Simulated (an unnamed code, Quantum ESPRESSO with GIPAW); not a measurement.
# SiC (Moissanite 6H): NMR parameters from first principles

Aim: the magnetic shielding of every site in SiC (Moissanite 6H).

Main program and level: Quantum ESPRESSO with GIPAW 8.0dev (patched build); DFT, PBEsol, plane-wave PAW (pslibrary 1.0.0 recipes), scalar-relativistic, GIPAW; a patched development version of the program.

## Step 1: The structure

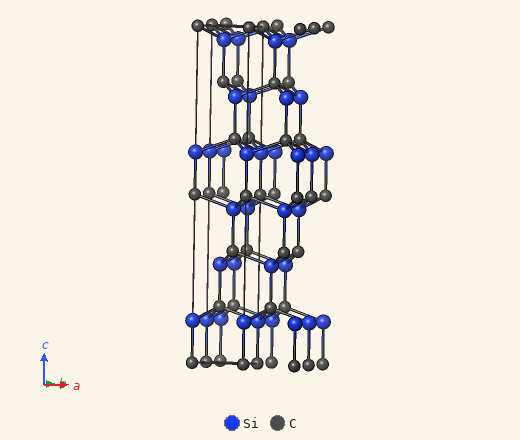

Start, viewed slightly off an axis; silicon blue, carbon dark grey. 2×2×1 cells are drawn. Bonds to atoms that aren't drawn are left out. Some periodic images of atoms are drawn too.

The cell is an entry of the Crystallography Open Database; it need not be the form that is stable at ambient conditions.

This structure had its atoms relaxed beforehand (DFT, PBEsol, plane-wave PAW (pslibrary 1.0.0 recipes), Quantum ESPRESSO with GIPAW), starting from the database entry, since shieldings follow bond lengths closely.

## Step 2: Ground state

GIPAW is a response on top of the ground state, so the wavefunctions come first. Their errors pass straight into the induced current, hence the tight threshold. No empty states are asked for: the response is solved without them. The mesh has a spacing of 0.24 Å⁻¹ at most. The PAW files were made with ld1.x from the pslibrary 1.0.0 recipes, with GIPAW reconstruction switched on.

scf.in reads:

```
&control
  calculation = 'scf'
  prefix = 'x'
  outdir = './tmp/'
  pseudo_dir = './'
/
&system
  ibrav = 0
  nat = 12
  ntyp = 2
  ecutwfc = 55
  ecutrho = 330
  nbnd = 24
/
&electrons
  conv_thr = 1.0d-10
  mixing_beta = 0.7
  electron_maxstep = 100
/
ATOMIC_SPECIES
  Si 28.085 Si.pbesol-n-kjpaw_psl.1.0.0-gipaw.UPF
  C 12.011 C.pbesol-n-kjpaw_psl.1.0.0-gipaw.UPF
CELL_PARAMETERS angstrom
  3.09500000 0.00000000 0.00000000
  -1.54750000 2.68034862 0.00000000
  0.00000000 0.00000000 15.17000000
ATOMIC_POSITIONS crystal
  Si 0.66666667 0.33333333 0.45834335
  Si 0.33333333 0.66666667 0.95834335
  Si 0.66666667 0.33333333 0.79183013
  Si 0.33333333 0.66666667 0.29183013
  Si -0.00000000 0.00000000 0.62507013
  Si 0.00000000 0.00000000 0.12507013
  C 0.66666667 0.33333333 0.33328941
  C 0.33333333 0.66666667 0.83328941
  C 0.66666667 0.33333333 0.66680236
  C 0.33333333 0.66666667 0.16680236
  C 0.00000000 0.00000000 0.49966462
  C -0.00000000 0.00000000 -0.00033538
K_POINTS automatic
  10 10 2 1 1 1
```

The run is started by

```
mpirun -np 4 pw.x -nk 4 -in scf.in > scf.out
```

What it wrote:

```text
using ibrav=0 with symmetry is DISCOURAGED, use correct ibrav instead

     bravais-lattice index     =            0
     lattice parameter (alat)  =       5.8487  a.u.
     unit-cell volume          =     849.2472 (a.u.)^3
     number of atoms/cell      =           12
     number of atomic types    =            2
     number of electrons       =        48.00
     number of Kohn-Sham states=           24
     kinetic-energy cutoff     =      55.0000  Ry
     charge density cutoff     =     330.0000  Ry
     scf convergence threshold =      1.0E-10
     mixing beta               =       0.7000
     number of iterations used =            8  plain     mixing
     Exchange-correlation= SLA-PW-PSX-PSC
                           (   1   4  10   8   0   0   0)
[...]
Si                4.00    28.08500     Si( 1.00)
     C                 4.00    12.01100     C ( 1.00)

     12 Sym. Ops. (no inversion) found ( 6 have fractional translation)
[...]
number of k points=    30
[...]
Dense  grid:    85905 G-vectors     FFT dimensions: (  36,  36, 180)

     Smooth grid:    46713 G-vectors     FFT dimensions: (  27,  27, 144)

     Check: negative core charge=   -0.000004

     Initial potential from superposition of free atoms

     starting charge      47.9965, renormalised to      48.0000
     Starting wfcs are   48 randomized atomic wfcs

     Self-consistent Calculation

     iteration #  1     ecut=    55.00 Ry     beta= 0.70
     Davidson diagonalization with overlap
     ethr =  1.00E-02,  avg # of iterations =  2.0

     total energy              =    -381.85014467 Ry
     estimated scf accuracy    <       2.46425760 Ry

     iteration #  2     ecut=    55.00 Ry     beta= 0.70
     Davidson diagonalization with overlap
     ethr =  5.13E-03,  avg # of iterations =  3.0

     total energy              =    -382.70117326 Ry
     estimated scf accuracy    <       0.61514790 Ry

     iteration #  3     ecut=    55.00 Ry     beta= 0.70
     Davidson diagonalization with overlap
     ethr =  1.28E-03,  avg # of iterations =  2.0

     total energy              =    -382.71052484 Ry
     estimated scf accuracy    <       0.06264544 Ry

[...]
total energy              =    -382.75410524 Ry
[...]
iteration # 28     ecut=    55.00 Ry     beta= 0.70
     Davidson diagonalization with overlap
     ethr =  9.63E-13,  avg # of iterations =  1.0

     total energy              =    -382.75410524 Ry
     estimated scf accuracy    <          2.5E-10 Ry

     iteration # 29     ecut=    55.00 Ry     beta= 0.70
     Davidson diagonalization with overlap
     ethr =  5.26E-13,  avg # of iterations =  2.0

     End of self-consistent calculation
     [one-electron energies left out]

!    total energy              =    -382.75410524 Ry
     total all-electron energy =     -3929.721136 Ry
     estimated scf accuracy    <          2.8E-11 Ry

     The total energy is the sum of the following terms:
     one-electron contribution =      35.95218879 Ry
     hartree contribution      =      13.88760739 Ry
     xc contribution           =     -64.89237211 Ry
     ewald contribution        =    -124.96029928 Ry
     one-center paw contrib.   =    -242.74123004 Ry

     convergence has been achieved in  29 iterations
[...]
JOB DONE.
```

Run time: 2 min. Hardware: 4 MPI ranks of Arm Neoverse V1, shared host; peak memory 0.81 GiB.

It converged in 29 cycles to an estimated accuracy of 3e-11 Ry, on 30 irreducible k-points.

## Step 3: Magnetic response

The job finds the current that a weak uniform field induces (applied as a long wave, q_gipaw) and the field that this current makes at each nucleus. On atoms with p or d valence electrons much of the paramagnetic part arises close to the nucleus, where the PAW partial waves rebuild the true states. pawproj makes the reconstruction use the PAW data sets' own projectors.

nmr.in reads:

```
&inputgipaw
  job = 'nmr'
  prefix = 'x'
  tmp_dir = './tmp/'
  restart_mode = 'from_scratch'
  verbosity = 'low'
  q_gipaw = 0.01
  spline_ps = .true.
  conv_threshold = 1.0d-11
  use_nmr_macroscopic_shape = .false.
  pawproj(1) = .true.
  pawproj(2) = .true.
/
```

The run is started by

```
mpirun -np 4 gipaw.x -in nmr.in > nmr.out
```

What it wrote:

```text
[banner, memory and clock lines left out]
[a note of our patched build left out]

     Parallelizing q-star over 1 images

     IMPORTANT: XC functional enforced from input :
     Exchange-correlation= PBESOL
                           (   1   4  10   8   0   0   0)
     Any further DFT definition will be discarded
     Please, verify this is what you really want

     Check: negative core charge=   -0.000004
[...]
WARNING: some symmetry operations do not permute x, y and z, so the susceptibility and the shape term are
     wrong: all shieldings move alike (in wurtzite BN nosym gave 13 and 6 ppm more at 3 and 6 points an axis).
     Run pw.x with nosym, and raise the mesh until the susceptibility stays

     alpha_pv=     30.5025 eV

     spline_ps is .false., expect some extrapolation errors

     q-space interpolation up to    66.00 Rydberg

     GIPAW job: nmr
     NMR macroscopic correction: no
[...]
Computing the magnetic susceptibility     isolve=0    ethr=  0.1000E-10
     Starting from scratch
     k-point #    1 of    30      pool #  1    cpu time:       1.3
[...]
End of magnetic susceptibility calculation

     f-sum rule (1st term):
           -48.3199         -0.0000         -0.0000
            -0.0000        -48.3199         -0.0000
            -0.0000         -0.0000        -48.3307

     f-sum rule (2nd term):
            -0.3305         -0.0000         -0.0000
             0.0000         -0.3305         -0.0000
             0.0000          0.0000         -0.3313

     f-sum rule (should be   -48.6615):
           -48.6503         -0.0000         -0.0000
            -0.0000        -48.6503         -0.0000
            -0.0000         -0.0000        -48.6619

[... susceptibilities left out ...]
     Contributions to the NMR chemical shifts: -------------------------------

     Macroscopic shape contribution in ppm:                    0.00
             0.0000          0.0000          0.0000
             0.0000          0.0000          0.0000
             0.0000          0.0000          0.0000

     Core contribution in ppm:

     Atom  1  Si  pos: (  0.500000  0.288675  2.246549)  core sigma:         836.91
     Atom  2  Si  pos: ( -0.000000  0.577350  4.697276)  core sigma:         836.91
     Atom  3  Si  pos: (  0.500000  0.288675  3.881119)  core sigma:         836.91
     Atom  4  Si  pos: ( -0.000000  0.577350  1.430392)  core sigma:         836.91
     Atom  5  Si  pos: (  0.000000  0.000000  3.063752)  core sigma:         836.91
     Atom  6  Si  pos: (  0.000000  0.000000  0.613025)  core sigma:         836.91
     Atom  7  C   pos: (  0.500000  0.288675  1.633603)  core sigma:         199.99
     Atom  8  C   pos: ( -0.000000  0.577350  4.084330)  core sigma:         199.99
     Atom  9  C   pos: (  0.500000  0.288675  3.268301)  core sigma:         199.99
     Atom 10  C   pos: ( -0.000000  0.577350  0.817574)  core sigma:         199.99
     Atom 11  C   pos: (  0.000000  0.000000  2.449083)  core sigma:         199.99
     Atom 12  C   pos: ( -0.000000  0.000000 -0.001644)  core sigma:         199.99

     Bare contribution in ppm:

     Atom  1  Si  pos: (  0.500000  0.288675  2.246549)  bare sigma:         -27.91
[...]
Atom  2  Si  pos: ( -0.000000  0.577350  4.697276)  bare sigma:         -27.91
[...]
Atom  3  Si  pos: (  0.500000  0.288675  3.881119)  bare sigma:         -30.52
[...]
Atom  4  Si  pos: ( -0.000000  0.577350  1.430392)  bare sigma:         -30.52
[...]
Atom  5  Si  pos: (  0.000000  0.000000  3.063752)  bare sigma:         -28.67
[...]
Atom  6  Si  pos: (  0.000000  0.000000  0.613025)  bare sigma:         -28.67
[...]
Atom  7  C   pos: (  0.500000  0.288675  1.633603)  bare sigma:          -4.32
[...]
Atom  8  C   pos: ( -0.000000  0.577350  4.084330)  bare sigma:          -4.32
[...]
Atom  9  C   pos: (  0.500000  0.288675  3.268301)  bare sigma:          -1.07
[...]
Atom 10  C   pos: ( -0.000000  0.577350  0.817574)  bare sigma:          -1.07
[...]
Atom 11  C   pos: (  0.000000  0.000000  2.449083)  bare sigma:          -6.09
[...]
Atom 12  C   pos: ( -0.000000  0.000000 -0.001644)  bare sigma:          -6.09
[...]
Diamagnetic contribution in ppm:

     Atom  1  Si  pos: (  0.500000  0.288675  2.246549)  dia sigma:           1.82
[...]
Atom  2  Si  pos: ( -0.000000  0.577350  4.697276)  dia sigma:           1.82
[...]
Atom  3  Si  pos: (  0.500000  0.288675  3.881119)  dia sigma:           1.83
[...]
Atom  4  Si  pos: ( -0.000000  0.577350  1.430392)  dia sigma:           1.83
[...]
Atom  5  Si  pos: (  0.000000  0.000000  3.063752)  dia sigma:           1.82
[...]
Atom  6  Si  pos: (  0.000000  0.000000  0.613025)  dia sigma:           1.82
[...]
Atom  7  C   pos: (  0.500000  0.288675  1.633603)  dia sigma:           4.63
[...]
Atom  5  Si  pos: (  0.000000  0.000000  3.063752)  para sigma:        -472.89
[...]
Atom  6  Si  pos: (  0.000000  0.000000  0.613025)  para sigma:        -472.89
[...]
Atom  7  C   pos: (  0.500000  0.288675  1.633603)  para sigma:         -35.66
[...]
Atom  8  C   pos: ( -0.000000  0.577350  4.084330)  para sigma:         -35.66
[...]
Atom  9  C   pos: (  0.500000  0.288675  3.268301)  para sigma:         -33.12
[...]
Atom 10  C   pos: ( -0.000000  0.577350  0.817574)  para sigma:         -33.12
[...]
Atom 11  C   pos: (  0.000000  0.000000  2.449083)  para sigma:         -38.47
[...]
Atom 12  C   pos: ( -0.000000  0.000000 -0.001644)  para sigma:         -38.47
[...]
Paramagnetic US occ-occ contribution in ppm:

     Atom  1  Si  pos: (  0.500000  0.288675  2.246549)  para_oo sigma:          -1.07
[...]
Atom  2  Si  pos: ( -0.000000  0.577350  4.697276)  para_oo sigma:          -1.07
[...]
Atom  3  Si  pos: (  0.500000  0.288675  3.881119)  para_oo sigma:          -1.02
[...]
Atom  4  Si  pos: ( -0.000000  0.577350  1.430392)  para_oo sigma:          -1.02
[...]
Atom  5  Si  pos: (  0.000000  0.000000  3.063752)  para_oo sigma:          -1.00
[...]
Atom  6  Si  pos: (  0.000000  0.000000  0.613025)  para_oo sigma:          -1.00
[...]
Atom  7  C   pos: (  0.500000  0.288675  1.633603)  para_oo sigma:          -0.33
[...]
Atom  8  C   pos: ( -0.000000  0.577350  4.084330)  para_oo sigma:          -0.33
[...]
Atom  9  C   pos: (  0.500000  0.288675  3.268301)  para_oo sigma:          -0.34
[...]
Atom 10  C   pos: ( -0.000000  0.577350  0.817574)  para_oo sigma:          -0.34
[...]
Atom 11  C   pos: (  0.000000  0.000000  2.449083)  para_oo sigma:          -0.32
[...]
Atom 12  C   pos: ( -0.000000  0.000000 -0.001644)  para_oo sigma:          -0.32
[...]
Paramagnetic US L_R Q_R contribution in ppm:

     Atom  1  Si  pos: (  0.500000  0.288675  2.246549)  para_lq sigma:          17.26
[...]
Atom  2  Si  pos: ( -0.000000  0.577350  4.697276)  para_lq sigma:          17.26
[...]
Atom  3  Si  pos: (  0.500000  0.288675  3.881119)  para_lq sigma:          17.27
[...]
Atom  4  Si  pos: ( -0.000000  0.577350  1.430392)  para_lq sigma:          17.27
[...]
Atom  5  Si  pos: (  0.000000  0.000000  3.063752)  para_lq sigma:          17.36
[...]
Atom  6  Si  pos: (  0.000000  0.000000  0.613025)  para_lq sigma:          17.36
[...]
Atom  7  C   pos: (  0.500000  0.288675  1.633603)  para_lq sigma:         -24.74
[...]
Atom  8  C   pos: ( -0.000000  0.577350  4.084330)  para_lq sigma:         -24.74
[...]
Atom  9  C   pos: (  0.500000  0.288675  3.268301)  para_lq sigma:         -24.73
[...]
Atom 10  C   pos: ( -0.000000  0.577350  0.817574)  para_lq sigma:         -24.73
[...]
Atom 11  C   pos: (  0.000000  0.000000  2.449083)  para_lq sigma:         -24.71
[...]
Atom 12  C   pos: ( -0.000000  0.000000 -0.001644)  para_lq sigma:         -24.71
[...]
Total NMR chemical shifts in ppm: ---------------------------------------
     (adopting the Simpson convention for anisotropy and asymmetry)-----------

     Atom  1  Si  pos: (  0.500000  0.288675  2.246549)  Total sigma:         360.19
           358.6517         -0.0000          0.0000
            -0.0000        358.6517         -0.0000
             0.0000         -0.0000        363.2730

     Si      1    anisotropy:      4.62    eta:    0.0000
[...]
Atom  2  Si  pos: ( -0.000000  0.577350  4.697276)  Total sigma:         360.19
[... its tensor is left out ...]
     Atom  3  Si  pos: (  0.500000  0.288675  3.881119)  Total sigma:         347.66
           346.3168          0.0000          0.0000
             0.0000        346.3168         -0.0000
             0.0000         -0.0000        350.3507

     Si      3    anisotropy:      4.03    eta:    0.0000
[...]
Atom  4  Si  pos: ( -0.000000  0.577350  1.430392)  Total sigma:         347.66
[... its tensor is left out ...]
     Atom  5  Si  pos: (  0.000000  0.000000  3.063752)  Total sigma:         353.54
           357.6203          0.0000          0.0000
            -0.0000        357.6203         -0.0000
             0.0000         -0.0000        345.3648

     Si      5    anisotropy:    -12.26    eta:    0.0000
[...]
Atom  6  Si  pos: (  0.000000  0.000000  0.613025)  Total sigma:         353.54
[... its tensor is left out ...]
     Atom  7  C   pos: (  0.500000  0.288675  1.633603)  Total sigma:         139.57
           141.0611         -0.0000         -0.0000
            -0.0000        141.0611          0.0000
            -0.0000          0.0000        136.5902

     C       7    anisotropy:     -4.47    eta:    0.0000
[...]
Atom  8  C   pos: ( -0.000000  0.577350  4.084330)  Total sigma:         139.57
[... its tensor is left out ...]
     Atom  9  C   pos: (  0.500000  0.288675  3.268301)  Total sigma:         145.37
           149.1216          0.0000          0.0000
             0.0000        149.1216         -0.0000
            -0.0000          0.0000        137.8581

     C       9    anisotropy:    -11.26    eta:    0.0000
[...]
Atom 10  C   pos: ( -0.000000  0.577350  0.817574)  Total sigma:         145.37
[... its tensor is left out ...]
     Atom 11  C   pos: (  0.000000  0.000000  2.449083)  Total sigma:         135.03
           130.4556         -0.0000          0.0000
            -0.0000        130.4556         -0.0000
             0.0000         -0.0000        144.1704

     C      11    anisotropy:     13.71    eta:    0.0000
[...]
Atom 12  C   pos: ( -0.000000  0.000000 -0.001644)  Total sigma:         135.03
[... its tensor is left out ...]
```

Run time: 13 min. Hardware: 4 MPI ranks; peak memory 0.45 GiB.

[end of part 1 of 2]

[Banner, clock, file and message-heading lines were taken out of the pw.x and gipaw.x logs.]

[Logs are printed without paths, hosts, clocks, repeated set-up lines and the standing remarks that a program may print on its own settings, such as how far it seeks lower states.]

[Hosts, paths, dates, database ids (printed as entryN), source tags and the programs' standing remarks are cut or masked in the printed files.]

[Where no reference line passes its bar on scatter, no shift is given, so a measured shift of this compound may stand uncompared.]
